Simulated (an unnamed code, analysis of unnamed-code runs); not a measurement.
# A hop of H in NbPO5 (P4/nmm), charge +1, part 2 of 4

Wanted: path and barrier of a jump of H in NbPO5 (P4/nmm) at charge +1. The case: H turning about O, in a cell of 28 host atoms with 1 H put in.

unnamed code; plane-wave PAW DFT, PBEsol; nudged elastic band between two relaxed defect structures at fixed charge in a uniform background.

So far: The structure; Relaxation of the start point, charge +1.

## (2) Relaxation of the start point, charge +1 (continued)

Level of this step: plane-wave PAW DFT, PBEsol; relaxation of all atoms of a defect supercell at fixed charge in a uniform background (unnamed code).

Step by step (22 of 29):

```
step  energy less that of the first step (eV)  largest force component (eV/Å)
   1                                   0.0000                         20.1114
   2                                  -4.3420                          7.2815
   4                                  -6.2989                          2.2306
   5                                  -6.6812                          1.0180
   6                                  -6.8312                          0.7979
   8                                  -6.9045                          0.9795
   9                                  -6.9056                          0.7723
  10                                  -6.9474                          0.2316
  12                                  -6.9493                          0.0156
  13                                  -6.9494                          0.0150
  14                                  -6.9494                          0.0059
  16                                  -6.9494                          0.0019
  17                                  -6.9494                          0.0024
  18                                  -6.9494                          0.0044
  20                                  -6.9495                          0.0288
  21                                  -6.9484                          0.1977
  22                                  -6.9507                          0.0456
  24                                  -6.9519                          0.0885
  25                                  -6.9536                          0.1149
  26                                  -6.9540                          0.0772
  28                                  -6.9552                          0.0227
  29                                  -6.9553                          0.0103
```

Relaxation step 21 was tried and not accepted.

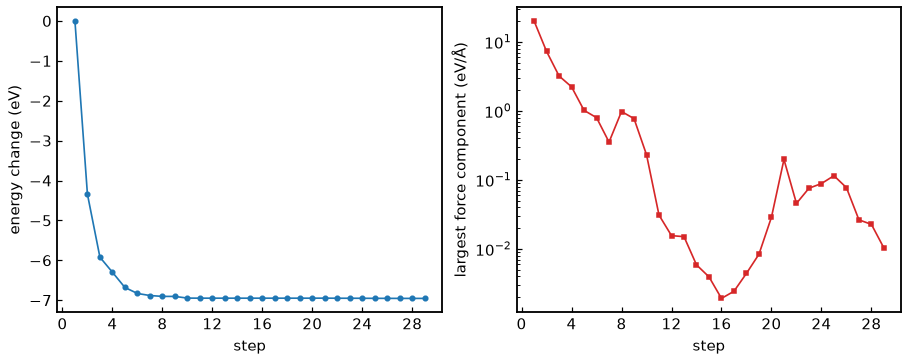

Energy and largest force along the relaxation.

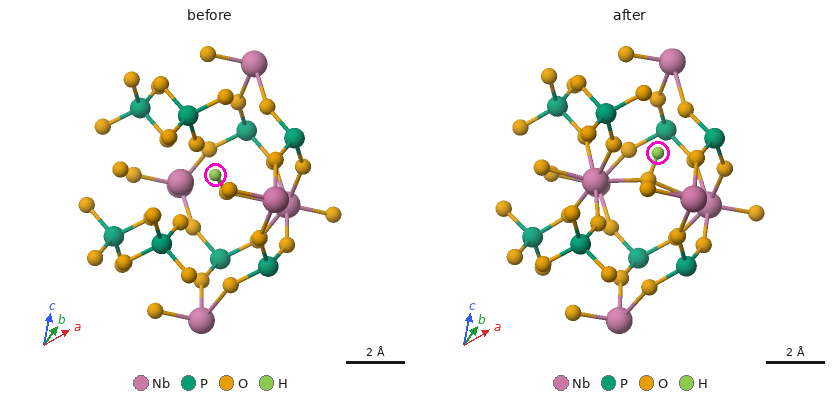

Before and after: the atoms that start within 5 Å of the centre. H29, which moves most, is ringed if it is among them. Bonds to atoms that aren't drawn are left out.

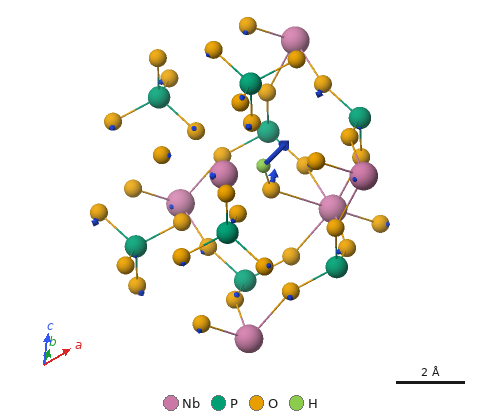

Displacements in the relaxation from the typed sites near the centre, exaggerated, the mean shift taken out; the longest in the cell stands for 1.18 Å. Bonds to atoms that aren't drawn are left out.

The atoms that moved most (Å, from the sites as typed, ahead of the random displacement, the mean shift of all atoms taken out):

```csv
atom,dx,dy,dz,length
H29,0.769,0.433,0.787,1.182
O14,0.204,0.311,-0.044,0.374
O21,-0.052,-0.217,0.029,0.225
Nb4,-0.046,-0.041,-0.167,0.179
O9,-0.144,-0.032,0.053,0.157
O10,-0.119,-0.022,-0.095,0.154
O17,0.004,-0.107,-0.085,0.137
O23,-0.125,-0.037,-0.039,0.136
```

The relaxed structure:

```xyz
29
Lattice="0.0000 6.4483 4.0730 6.4483 0.0000 4.0730 6.4483 6.4483 0.0000" Properties=species:S:1:pos:R:3 pbc="T T T"
Nb    9.6387    6.4283    4.9022
Nb    3.2041    6.4272    4.9175
Nb    6.4032    3.1988    3.2270
Nb    6.4008    9.6375    3.0010
P     6.3965    6.3958    2.0487
P     6.4163    6.4536    6.0485
P     3.1953    3.2032    1.9744
P     9.6245    9.6434    6.1038
O     6.3031    5.1649    2.9682
O     6.3279    5.1750    6.8925
O     6.5009    7.7024    2.8776
O     6.4840    7.7269    6.9307
O     6.4471    3.2523    5.0229
O     6.6510    9.9896    4.8933
O     9.6348    6.4432    3.1501
O     3.1299    6.3955    3.1688
O     4.4852    3.1236    2.8296
O    10.9086    9.5605    6.9787
O     1.9326    3.2738    2.8463
O     8.3614    9.7296    6.9826
O     7.6532    6.2373    1.1817
O     7.6754    6.3956    5.1845
O     3.0975    1.9356    1.1141
O     9.5751    8.3900    5.2336
O     3.2659    4.4644    1.1106
O     9.7280   10.9046    5.2418
O     5.1492    6.4932    1.1721
O     5.1557    6.5529    5.1787
H     7.2161   10.8005    4.9757
```

Neighbours of H29 at the end:

```csv
atom,distance (Å)
O14,0.992
O21,1.955
O9,2.400
Nb4,2.432
O10,2.473
P5,2.482
O26,2.528
O20,2.547
```

This step gave:

- free energy: -32201.9788 eV
- largest move from the ideal geometry of this structure, a common shift of the far atoms taken out: 1.238 Å

The relaxation gained 6.955 eV and ended with a largest force component of 0.010 eV/Å.

## (3) Relaxation of the end point, charge +1

The end point is relaxed in the same cell and settings, so that the two energies compare.

Input file qp1.end/input.yaml:

```yaml
crystal:
  lattice:
    - [0.0, 6.44834403, 4.0730392]
    - [6.44834403, 0.0, 4.0730392]
    - [6.44834403, 6.44834403, 0.0]
  atoms:
    - { symbol: Nb, position: [0.36070695, 0.86070695, 0.63929305] }
    - { symbol: Nb, position: [0.86070695, 0.36070695, 0.13929305] }
    - { symbol: Nb, position: [0.13929305, 0.63929305, 0.36070695] }
    - { symbol: Nb, position: [0.63929305, 0.13929305, 0.86070695] }
[... 5 atom lines left out ...]
    - { symbol: O, position: [0.76061048, 0.95569416, 0.04430584] }
    - { symbol: O, position: [0.45569416, 0.26061048, 0.73938952] }
    - { symbol: O, position: [0.95569416, 0.76061048, 0.23938952] }
    - { symbol: O, position: [0.35644939, 0.85644939, 0.14355061] }
    - { symbol: O, position: [0.85644939, 0.35644939, 0.64355061] }
[... 2 atom lines left out ...]
    - { symbol: O, position: [0.26061048, 0.45569416, 0.23938952] }
    - { symbol: O, position: [0.76061048, 0.95569416, 0.73938952] }
    - { symbol: O, position: [0.45569416, 0.26061048, 0.04430584] }
    - { symbol: O, position: [0.95569416, 0.76061048, 0.54430584] }
[... 8 atom lines left out ...]
    - { symbol: H, position: [0.711169, 0.317966, 0.682034] }
total_charge: 1
basis:
  ecutwfc: 420
  xc_grid: 2
hamiltonian:
  xc: pbesol
kpoints:
  mp_grid: { grid: [1, 1, 1] }
scf:
  occupations: { method: fixed }
  max_iter: 100
output:
  forces: true
relax:
  f_tol: 0.015
  max_steps: 70
  random_displacement: { amplitude: 0.03, seed: 167 }
```

Run with:

```
$ dft run input.yaml --threads 4 --pin off --max-ram 7536MiB --backend cpu --events-out ev --progress --plain --runs-dir out
```

Numbers of over 12 decimals in the logs are rounded to 6 here.

What it wrote:

```text
[...]
Crystal: 29 atoms, lattice volume = 338.723 Å³
Basis set: ecut = 420 eV, 6633 PW (Γ), exchange–correlation on 108×108×128 points (8 copies of the dense FFT grid, shifted against one another)
Bands: 125, of which v1, the nominal top of the filled ones, is band 96 counted from 1 (95 counted from 0)
Symmetry: 1 space group operations
k-points: 1
[...]
SCF iter   1: F=—  HF=-32194.686560 eV  |F-HF|=—  |Δ(HF+E_count)|=         —  Δρ=1.64e-2  dr2=9.50e-1  ethr=1.77e-3  ⟨swp⟩=5.0  Hψ=456  notcnv=0  defer=25
[...]
SCF iter   9: F=-32194.432026 eV  HF=-32194.432026 eV  |F-HF|=1.21e-8  |Δ(HF+E_count)|=   4.87e-6  Δρ=2.99e-5  dr2=2.77e-6  ethr=2.93e-9  ⟨swp⟩=5.0  Hψ=401  notcnv=0
SCF 1 converged in 9 iterations: F = -32194.432026 eV  dr2 = 2.77e-6
[...]
- { symbol: Nb, position: [0.145657, 0.646412, 0.360320] }
    - { symbol: Nb, position: [0.618447, 0.118144, 0.888955] }
    - { symbol: P, position: [0.240861, 0.244211, 0.760379] }
    - { symbol: P, position: [0.752749, 0.750133, 0.257310] }
    - { symbol: P, position: [0.248888, 0.249618, 0.257643] }
    - { symbol: P, position: [0.742902, 0.741891, 0.762217] }
    - { symbol: O, position: [0.255716, 0.445860, 0.548077] }
    - { symbol: O, position: [0.761636, 0.945004, 0.045896] }
    - { symbol: O, position: [0.436545, 0.255858, 0.762983] }
    - { symbol: O, position: [0.953702, 0.774711, 0.247364] }
    - { symbol: O, position: [0.365429, 0.867548, 0.132262] }
    - { symbol: O, position: [0.842882, 0.358447, 0.609899] }
    - { symbol: O, position: [0.135559, 0.638119, 0.867148] }
    - { symbol: O, position: [0.637087, 0.141047, 0.372945] }
[...]
- { symbol: O, position: [0.235104, 0.049530, 0.465697] }
    - { symbol: O, position: [0.728141, 0.545705, 0.973632] }
    - { symbol: O, position: [0.237528, 0.035851, 0.773311] }
    - { symbol: O, position: [0.755898, 0.533880, 0.278756] }
    - { symbol: H, position: [0.834083, 0.387293, 0.493108] }
[key lines of the parts left out:]
SCF converged after 6 iterations
Free energy (F): -32201.978826 eV
Fermi energy:    5.650845 eV
```

It took 30 s on 4 threads of AMD EPYC 7R13 (Zen 3), shared host; peak memory 0.56 GiB.

The steps of the relaxation:

```
step  energy less that of the first step (eV)  largest force component (eV/Å)
   1                                   0.0000                         22.0390
   2                                  -4.7496                          7.5504
   3                                  -6.4286                          3.3941
   4                                  -7.0357                          1.6952
   5                                  -7.2602                          2.2651
   6                                  -7.3946                          0.3124
   7                                  -7.3528                          0.8648
   8                                  -7.4172                          0.2184
   9                                  -7.4337                          0.1756
  10                                  -7.4521                          0.3352
  11                                  -7.4766                          0.8624
  12                                  -7.5215                          0.2973
  13                                  -7.5188                          0.6772
  14                                  -7.5359                          0.1402
  15                                  -7.5445                          0.0863
  16                                  -7.5446                          0.0869
  17                                  -7.5462                          0.0423
  18                                  -7.5466                          0.0219
  19                                  -7.5467                          0.0185
  20                                  -7.5468                          0.0112
```

Relaxation steps 7, 13 were tried and not accepted.

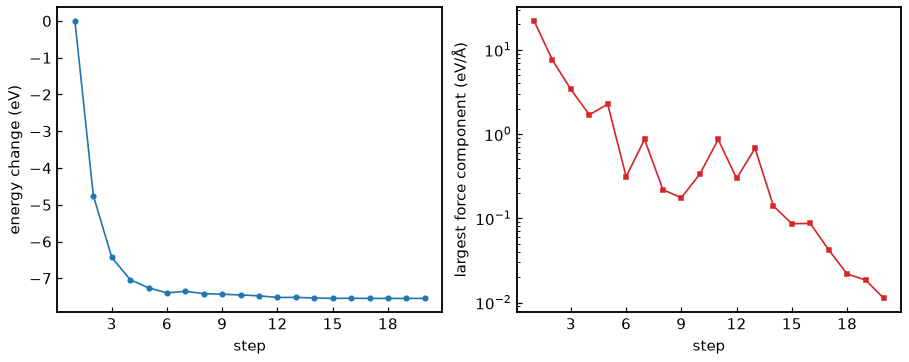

Energy and largest force along the relaxation.

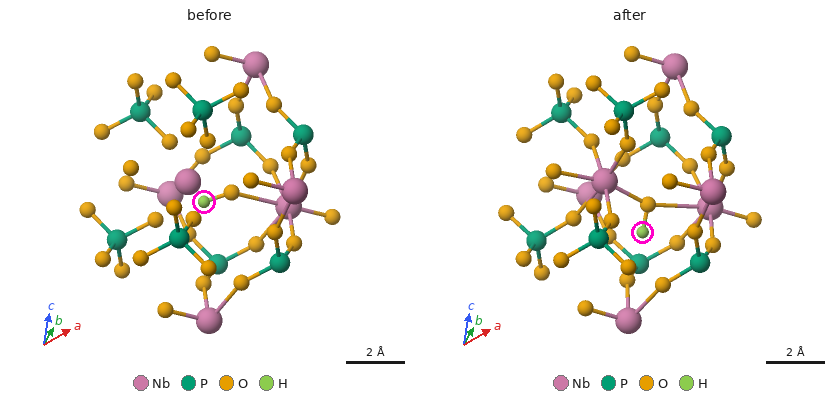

Before and after: the atoms that start within 5 Å of the centre. H29, which moves most, is ringed if it is among them. Bonds to atoms that aren't drawn are left out.

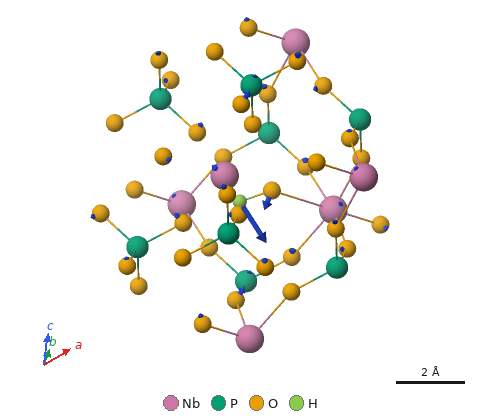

Displacements in the relaxation from the typed sites near the centre, exaggerated, the mean shift taken out; the longest in the cell stands for 1.18 Å. Bonds to atoms that aren't drawn are left out.

The atoms that moved most (Å, from the sites as typed, ahead of the random displacement, the mean shift of all atoms taken out):

```csv
atom,dx,dy,dz,length
H29,-0.770,-0.432,0.786,1.182
O14,-0.203,-0.311,-0.044,0.374
O28,0.051,0.217,0.028,0.225
Nb4,0.047,0.041,-0.168,0.180
O11,0.123,0.022,-0.095,0.157
O12,0.144,0.032,0.052,0.156
O26,0.126,0.037,-0.037,0.137
O20,-0.004,0.107,-0.084,0.136
```

Neighbours of H29 at the end:

```csv
atom,distance (Å)
O14,0.992
O28,1.956
O12,2.400
Nb4,2.432
O11,2.473
P6,2.483
O23,2.528
O17,2.548
```

This step gave:

```
free energy                                                                                       : -32201.9788 eV
largest move from the ideal geometry of this structure, a common shift of the far atoms taken out : 1.237 Å
```

The relaxation gained 7.547 eV and ended with a largest force component of 0.011 eV/Å. The end lies within 1 meV of the start.

(Part 2 of 4 ends here.)

[Logs are printed without paths, hosts, clocks, repeated set-up lines and the standing remarks that a program may print on its own settings, such as how far it seeks lower states.]

[Hosts, paths, dates, database ids (printed as entryN), source tags and the programs' standing remarks are cut or masked in the printed files.]
